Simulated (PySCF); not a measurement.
# SiH4S (sulfanylsilane) at PBE/STO-3G

What is the vertical ionisation energy of SiH4S (sulfanylsilane) at PBE/STO-3G? The job is set up through a Python script.

Program for the calculation: PySCF 2.14.0.

6 further runs of the same task are left out: 6 set aside as unsound or not needed.

### 1 The system as given

The species is SiH4S (6 atoms), meant as a singlet with charge 0. As SMILES, `[SiH3]S`. Geometry: relaxed at PBE0-D4/def2-TZVP.

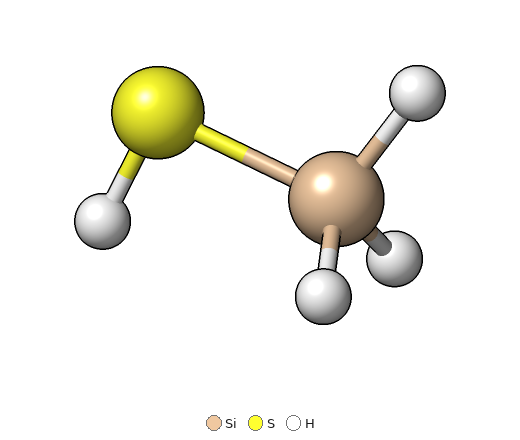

Viewed from a chosen angle; silicon light orange, sulfur yellow, hydrogen white.

### 2 The energy at PBE/STO-3G

Input file geometry.xyz:

```xyz
6

Si    -0.169800    -0.263400    -0.436000
S      0.907300    -0.012600     1.392800
H     -1.629800    -0.074300    -0.241600
H      0.108600    -1.658300    -0.852500
H      0.299800     0.681200    -1.481100
H      0.526100     1.263300     1.572300
```

Input file run.py:

```python
from pyscf import gto, dft

mol = gto.M(
    atom='geometry.xyz',
    charge=0,
    basis='sto-3g',
    max_memory=1860,
    verbose=3,
)

mf = dft.RKS(mol)
mf.xc = 'pbe'
mf.grids.level = 5
mf.conv_tol = 1e-10
mf.kernel()
if not mf.converged:
    mf = mf.newton().run(mf.mo_coeff, mf.mo_occ)

e_final = mf.e_tot
print('E = %.10f Eh' % e_final)
```

On the command line:

```bash
$ OMP_NUM_THREADS=1 python run.py
```

Log:

```text
converged SCF energy = -681.958997389228
E = -681.9589973892 Eh
```

It took 2.7 s on 1 thread of Arm Neoverse V2, shared host; peak memory 0.21 GiB.

### 3 The doublet cation

Input file job.py:

```python
from pyscf import gto, dft

molecule = gto.Mole()
molecule.atom = '''
Si  -0.169800  -0.263400  -0.436000
S    0.907300  -0.012600   1.392800
H   -1.629800  -0.074300  -0.241600
H    0.108600  -1.658300  -0.852500
H    0.299800   0.681200  -1.481100
H    0.526100   1.263300   1.572300
'''
molecule.charge = 1
molecule.spin = 1
molecule.max_memory = 1860
molecule.basis = 'sto-3g'
molecule.verbose = 4
molecule.build()

mf = dft.UKS(molecule)
mf.xc = 'pbe'
mf.grids.level = 5
mf.conv_tol = 1e-10
mf.kernel()
if not mf.converged:
    mf = mf.newton().run(mf.mo_coeff, mf.mo_occ)

etot = mf.e_tot
print('E = %.10f Eh' % etot)
```

On the command line:

```bash
$ OMP_NUM_THREADS=1 python job.py
```

Log:

```text
PySCF version 2.14.0

[INPUT] num. atoms = 6
[INPUT] num. electrons = 33
[INPUT] charge = 1
[INPUT] spin (= nelec alpha-beta = 2S) = 1
[INPUT] symmetry False subgroup None
[INPUT] Mole.unit = angstrom
[INPUT] Symbol           X                Y                Z      unit          X                Y                Z       unit  Magmom
[INPUT]  1 Si    -0.169800000000  -0.263400000000  -0.436000000000 AA   -0.320875495951  -0.497753861210  -0.823920590310 Bohr   0.0
[INPUT]  2 S      0.907300000000  -0.012600000000   1.392800000000 AA    1.714548512818  -0.023810549170   2.632010546294 Bohr   0.0
[INPUT]  3 H     -1.629800000000  -0.074300000000  -0.241600000000 AA   -3.079875637816  -0.140406651055  -0.456557831695 Bohr   0.0
[INPUT]  4 H      0.108600000000  -1.658300000000  -0.852500000000 AA    0.205224257128  -3.133732832366  -1.610991521192 Bohr   0.0
[INPUT]  5 H      0.299800000000   0.681200000000  -1.481100000000 AA    0.566539892145   1.287281436054  -2.798873363093 Bohr   0.0
[INPUT]  6 H      0.526100000000   1.263300000000   1.572300000000 AA    0.994184914134   2.387291013163   2.971216385654 Bohr   0.0

nuclear repulsion = 89.2386347018964
number of shells = 14
number of NR pGTOs = 66
number of NR cGTOs = 22
basis = sto-3g
ecp = {}

******** <class 'pyscf.dft.uks.UKS'> ********
method = UKS
initial guess = minao
damping factor = 0
level_shift factor = 0
DIIS = <class 'pyscf.scf.diis.CDIIS'>
diis_start_cycle = 1
diis_space = 8
diis_damp = 0
SCF conv_tol = 1e-10
SCF conv_tol_grad = None
SCF max_cycles = 50
direct_scf = True
direct_scf_tol = 1e-13
number electrons alpha = 17  beta = 16
XC library pyscf.dft.libxc version 7.0.0
    S. Lehtola, C. Steigemann, M. J.T. Oliveira, and M. A.L. Marques.,  SoftwareX 7, 1–5 (2018)
XC functionals = pbe
    J. P. Perdew, K. Burke, and M. Ernzerhof.,  Phys. Rev. Lett. 77, 3865 (1996)
    J. P. Perdew, K. Burke, and M. Ernzerhof.,  Phys. Rev. Lett. 78, 1396 (1997)
    J. P. Perdew, K. Burke, and M. Ernzerhof.,  Phys. Rev. Lett. 77, 3865 (1996)
    J. P. Perdew, K. Burke, and M. Ernzerhof.,  Phys. Rev. Lett. 78, 1396 (1997)
radial grids:
    Treutler-Ahlrichs [JCP 102, 346 (1995); DOI:10.1063/1.469408] (M4) radial grids

becke partition: Becke, JCP 88, 2547 (1988); DOI:10.1063/1.454033
pruning grids: <function nwchem_prune>
grids dens level: 5
symmetrized grids: False
atomic radii adjust function: <function treutler_atomic_radii_adjust>
small_rho_cutoff = 0
Set gradient conv threshold to 1e-05
tot grids = 180760
init E= -681.539109829545
[... the frontier-level lines of each cycle are left out ...]


cycle= 1 E= -681.680381378042  delta_E= -0.141  |g|= 0.161  |ddm|= 1.93
cycle= 2 E= -681.676499485597  delta_E= 0.00388  |g|= 0.157  |ddm|= 0.714
cycle= 3 E= -681.701768580053  delta_E= -0.0253  |g|= 0.0593  |ddm|= 0.484
cycle= 4 E= -681.705911650421  delta_E= -0.00414  |g|= 0.00411  |ddm|= 0.14
cycle= 5 E= -681.705931247975  delta_E= -1.96e-05  |g|= 0.000998  |ddm|= 0.0109
cycle= 6 E= -681.705932393788  delta_E= -1.15e-06  |g|= 0.000401  |ddm|= 0.00329
cycle= 7 E= -681.705932630045  delta_E= -2.36e-07  |g|= 5.48e-05  |ddm|= 0.00127
cycle= 8 E= -681.705932634634  delta_E= -4.59e-09  |g|= 1.99e-05  |ddm|= 0.000222
cycle= 9 E= -681.705932635214  delta_E= -5.8e-10  |g|= 3.15e-06  |ddm|= 6.48e-05
cycle= 10 E= -681.70593263523  delta_E= -1.55e-11  |g|= 4.68e-07  |ddm|= 1.17e-05
Extra cycle  E= -681.70593263523  delta_E= -4.55e-13  |g|= 5.12e-07  |ddm|= 2.42e-06
converged SCF energy = -681.70593263523  <S^2> = 0.75164767  2S+1 = 2.001647
E = -681.7059326352 Eh
```

Wall time 5.1 s (1 thread of Arm Neoverse V2, shared host); peak memory 0.21 GiB.

### 4 Results

Level: PBE/STO-3G.

| quantity | value |
| --- | --- |
| singlet SiH4S: total energy | -681.95900 Eh |
| singlet SiH4S: dipole moment | 0.99 D |
| singlet SiH4S: HOMO energy | -2.10 eV |
| singlet SiH4S: LUMO energy | 4.82 eV |
| singlet SiH4S: HOMO–LUMO gap | 6.93 eV |
| doublet cation: total energy | -681.70593 Eh |
| doublet cation: HOMO energy (highest over α and β) | -12.92 eV |
| doublet cation: LUMO energy (lowest over α and β) | -11.34 eV |
| doublet cation: ⟨S²⟩ | 0.752 |
| vertical ionisation energy (to the doublet cation) | 6.886 eV |

What this shows: Removing an electron at fixed nuclei costs 6.89 eV (664 kJ/mol). The negative HOMO energy of the first species, 2.10 eV, lies 4.78 eV below that difference. In a minimal basis such a difference can be off by several eV, whatever the method.
